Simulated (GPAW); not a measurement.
**Optical response of BP**

Aim: the dielectric function of BP, and the optical constants that follow from it.

Main program and level: GPAW 26.7.0; DFT, PBE, plane-wave PAW (GPAW data sets), scalar-relativistic, RPA, optical limit.

## 1. The starting structure

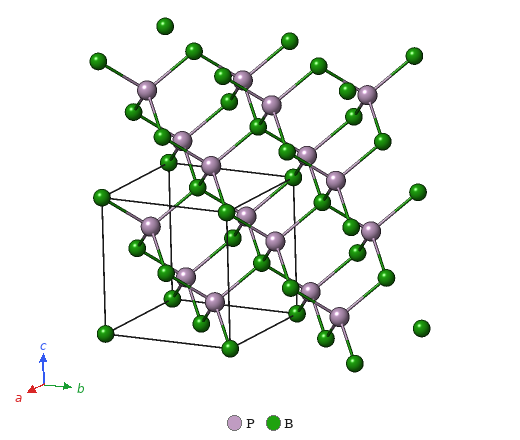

The cell as given, slightly off an axis (phosphorus pink, boron green). 1×2×2 cells are drawn. This picture shows the conventional cell, with its axes. Bonds to atoms that aren't drawn are left out. Some periodic images of atoms are drawn too.

As a file:

```xyz
2
Lattice="0.0000 2.2690 2.2690 2.2690 0.0000 2.2690 2.2690 2.2690 0.0000" Properties=species:S:1:pos:R:3 pbc="T T T"
P     3.4035    3.4035    3.4035
B     0.0000    0.0000    0.0000
```

## 2. Dielectric function, RPA

Transitions between filled and empty bands, summed over the zone, give the optical response, so mesh, band count and broadening shape it.

The induced potential is part of this response.

File df.py:

```python
from gpaw.response.df import DielectricFunction

df = DielectricFunction('full.gpw', frequencies={'type': 'nonlinear', 'domega0': 0.03, 'omega2': 8},
                        ecut=50,
                        eta=0.15,
                        nbands=18,
                        txt='df.txt')
for direction in ['x', 'z']:
    df.get_dielectric_function(xc='RPA', direction=direction, filename=f'df_{direction}.csv')
```

Command:

```bash
$ OMP_NUM_THREADS=1 python df.py
```

Numbers of over 12 decimals in the logs are rounded to 6 here.

The log of the run:

```text
Using integrator: PointIntegrator
NonLinearFrequencyDescriptor(from 0.000 to 46.898 eV, 457 points)
Nonperiodic BCs:  [False False False]
Using integrator: PointIntegrator
NonLinearFrequencyDescriptor(from 0.000 to 46.898 eV, 457 points)
Nonperiodic BCs:  [False False False]

Calculating chi0 body with:
    Ground state adapter containing:
    Number of spins: 1
    Number of kpoints: 2197
    Number of irreducible kpoints: 84
    Number of completely occupied states: 4
    Number of partially occupied states: 4

    Linear response parametrization:
    q_c: [0.0, 0.0, 0.0]
    Number of frequency points: 457
    Planewave cutoff: 50.0
    Number of bands: 18
    Number of planewaves: 15
    Broadening (eta): 0.15

Integrating chi0 body.

Symmetries of q_c:
    Direct symmetries (Uq -> q): 24
    Indirect symmetries (TUq -> q): 24
In total 48 allowed symmetries.

84 groups of equivalent kpoints. 96.176604% reduction.

Integral kind: spectral function

Calculating chi0 optical extensions with:
    Ground state adapter containing:
    Number of spins: 1
    Number of kpoints: 2197
    Number of irreducible kpoints: 84
    Number of completely occupied states: 4
    Number of partially occupied states: 4

    Linear response parametrization:
    Number of frequency points: 457
    Planewave cutoff: 50.0
    Number of bands: 18
    Number of planewaves: 15
    Broadening (eta): 0.15
Integrating chi0 head and wings.

Symmetries of q_c:
    Direct symmetries (Uq -> q): 24
    Indirect symmetries (TUq -> q): 24
In total 48 allowed symmetries.

84 groups of equivalent kpoints. 96.176604% reduction.

Integral kind: spectral function wings
```

Run time: 6.1 s. Hardware: 1 thread of Arm Neoverse N1, shared host; peak memory 0.2 GiB.

Numbers from this step:

| Property | Result |
| --- | --- |
| electronic dielectric constant ε∞, mean over x, y and z (by symmetry where fewer were run) | 8.938 |
| main peak of Im epsilon, first axis | 5.762 eV |

Some rows of df_x.csv (energy; Re and Im without local fields; Re and Im with them):

```text
0.000000, 9.423825, -0.000000, 8.937669, 0.000000
0.429336, 9.469543, 0.032269, 8.979968, 0.029854
0.878195, 9.619312, 0.068972, 9.118509, 0.063789
1.347938, 9.903403, 0.114969, 9.381182, 0.106268
1.840057, 10.378125, 0.179800, 9.819786, 0.166039
2.356191, 11.158725, 0.287382, 10.540181, 0.265031
2.898142, 12.540661, 0.532684, 11.813489, 0.490383
3.467895, 15.102629, 1.916260, 14.164242, 1.761487
4.067647, 15.467362, 5.161485, 14.502769, 4.748102
4.699832, 16.973579, 10.150282, 15.903863, 9.253795
5.367152, 20.942036, 19.624232, 19.412410, 17.589745
6.072622, -1.508673, 19.209911, -1.161960, 17.734922
6.819608, -10.445543, 17.374774, -8.989949, 17.345711
7.611886, -7.953977, 6.466181, -7.495030, 6.598253
8.453705, -3.080851, 5.611815, -2.769254, 5.133485
9.349861, -4.761781, 5.083517, -4.180975, 5.129216
10.305790, -3.888509, 2.294699, -3.675504, 2.375530
11.327680, -2.325167, 2.183432, -2.046099, 2.154161
12.422601, -2.570926, 1.505191, -2.395424, 1.640759
13.598673, -1.634200, 1.088402, -1.456462, 1.146899
```

The Im ε, E ∥ x or z has structure finer than the step of the table below, so its rows give means over 1 eV, whole bins alone (the curve runs from 0 to 14.0 eV). Peaks (eV: height): 5.8: 30.0, 6.6: 23.8.

Values under the direct gap are tails of Lorentzian lines. The Im ε, E ∥ x or z by photon energy; means over each step:

```
photon energy (eV)  Im ε, E ∥ x or z
                 1            0.0755
                 2             0.199
                 3             0.758
                 4              4.56
                 5              12.1
                 6              22.5
                 7              15.4
                 8              5.66
                 9              5.72
                10              3.21
                11              2.07
                12              2.11
                13              1.28
```

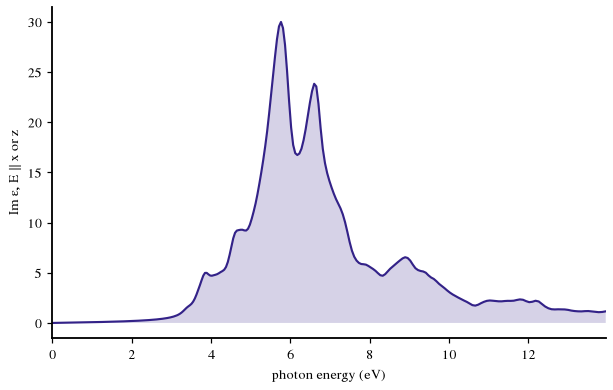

Im ε, E ∥ x or z against photon energy.

Table of Re ε, E ∥ x or z by photon energy:

```
photon energy (eV)  Re ε, E ∥ x or z
                 0              8.94
                 1              9.17
                 2              10.0
                 3              12.2
                 4              14.3
                 5              17.5
                 6             -2.43
                 7             -8.34
                 8             -5.00
                 9             -3.99
                10             -4.22
                11             -2.18
                12             -2.12
                13             -1.79
```

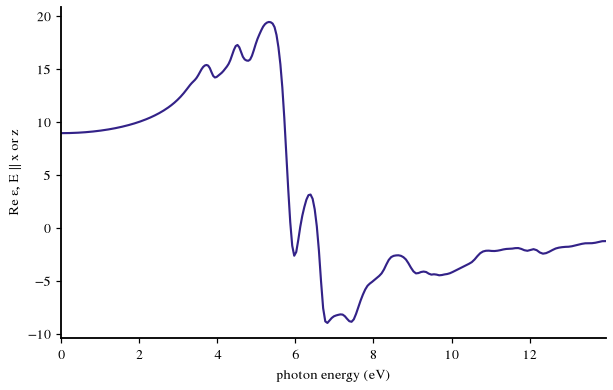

Re ε, E ∥ x or z, plotted against photon energy.

Refractive index n and extinction k against photon energy:

```
photon energy (eV)      n       k
                 0   2.99       0
                 1   3.03  0.0122
                 2   3.16  0.0302
                 3   3.49  0.0824
                 4   3.83   0.616
                 5   4.34    1.15
                 6   3.02    3.40
                 7   1.99    3.51
                 8   1.12    2.50
                 9   1.32    2.39
                10  0.712    2.18
                11  0.684    1.63
                12  0.657    1.60
                13  0.460    1.42
```

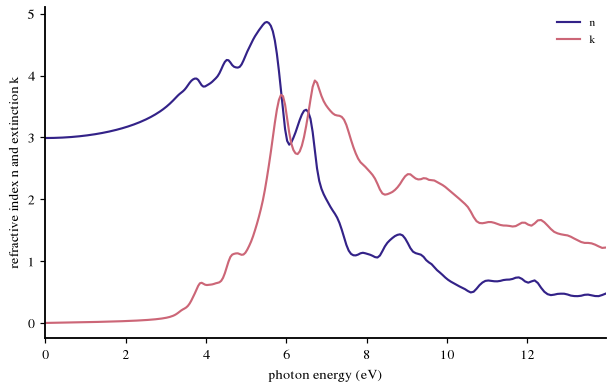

Refractive index n and extinction k, plotted against photon energy.

The Im ε, E ∥ x or z has structure finer than the step of the table below, so its rows give means over 1 eV, whole bins alone (the curve runs from 0 to 14.0 eV). Peaks (eV: height): without local fields 5.8: 32.6, 6.6: 25.5; with local fields 5.8: 30.0, 6.6: 23.8.

Values under the direct gap are tails of Lorentzian lines. Im ε, E ∥ x or z against photon energy; means over each step:

```
photon energy (eV)  without local fields  with local fields
                 1                0.0817             0.0755
                 2                 0.215              0.199
                 3                 0.824              0.758
                 4                  4.98               4.56
                 5                  13.3               12.1
                 6                  24.6               22.5
                 7                  15.8               15.4
                 8                  5.79               5.66
                 9                  5.87               5.72
                10                  3.10               3.21
                11                  2.10               2.07
                12                  2.03               2.11
                13                  1.22               1.28
```

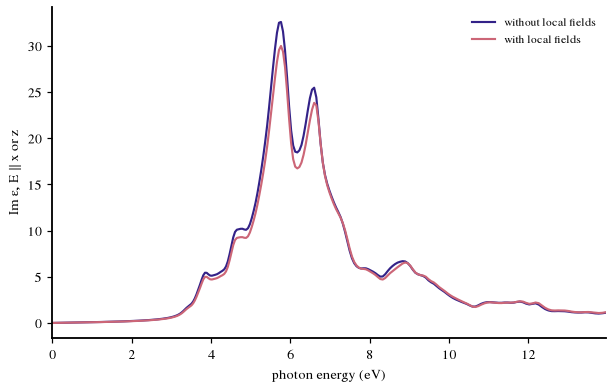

Im ε, E ∥ x or z, plotted against photon energy.

The reflectivity at normal incidence, E ∥ x or z has structure finer than the step of the table below, so its rows give means over 1 eV, whole bins alone (the curve runs from 0 to 14.0 eV). Peaks (eV: height): 5.9: 58.5, 7.5: 67.1, 10.5: 64.5, 12.5: 59.8.

Table of reflectivity at normal incidence, E ∥ x or z by photon energy; means over each step:

```
photon energy (eV)  reflectivity at normal incidence, E ∥ x or z (%)
                 1                                              25.4
                 2                                              27.1
                 3                                              31.0
                 4                                              36.3
                 5                                              43.2
                 6                                              53.5
                 7                                              62.5
                 8                                              58.1
                 9                                              51.3
                10                                              61.9
                11                                              53.1
                12                                              50.7
                13                                              55.5
```

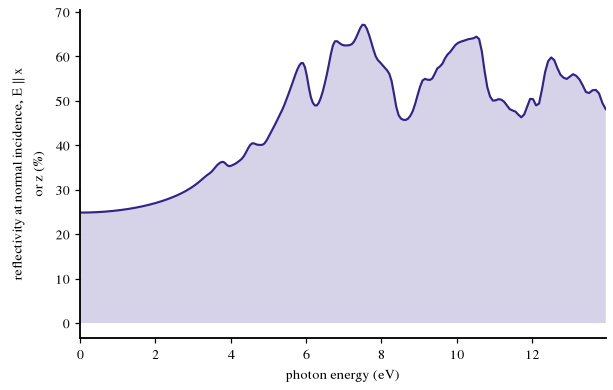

Reflectivity at normal incidence, E ∥ x or z against photon energy.

From ε follow the optical constants at some laser and lamp lines:

```
wavelength (nm)     n      k  R (%)     1/α
           1550  3.01  0.010   25.2   13 µm
           1064  3.04  0.015   25.5  5.8 µm
            800  3.09  0.021   26.1  3.1 µm
            633  3.16  0.029   26.9  1.7 µm
            450  3.38  0.060   29.5  595 nm
            308  3.84  0.613   35.5   40 nm
            193  3.41  2.961   51.7  5.2 nm
```

Below the direct gap, k and the depth come from the tails of the Lorentzian lines, not from transitions.

Rows near the edge hang on the gap, which this functional as a rule makes too small, and phonon-assisted absorption is left out.

## 3. What came out

```
electronic dielectric constant ε∞, mean over x, y and z (by symmetry where fewer were run) (RPA) : 8.94
main peak of Im epsilon, first axis                                                              : 5.76 eV
```

**Reading.** At this level (PBE, RPA) BP has ε∞ = 8.94 and n = 3.01 at 1550 nm, and Im ε peaks at 5.8 eV. Local fields change the static value along x from 9.42 to 8.94 (-5 %). Distinct maxima of Im ε, read by a parabola through the highest points, lie at 5.76 eV (30), 6.61 eV (24) and 8.90 eV (6.5). Excitons and phonon-assisted transitions are missing; PBE gaps are as a rule too small, which pulls the onset down and ε∞ up. The sum runs over mesh points, so small or evenly spaced maxima can still be ripples of the mesh.

[Machine, clock and banner lines and Python warnings are left out of the logs.]

[Logs are printed without paths, hosts, clocks, repeated set-up lines and the standing remarks that a program may print on its own settings, such as how far it seeks lower states.]

[Hosts, paths, dates, database ids (printed as entryN), source tags and the programs' standing remarks are cut or masked in the printed files.]
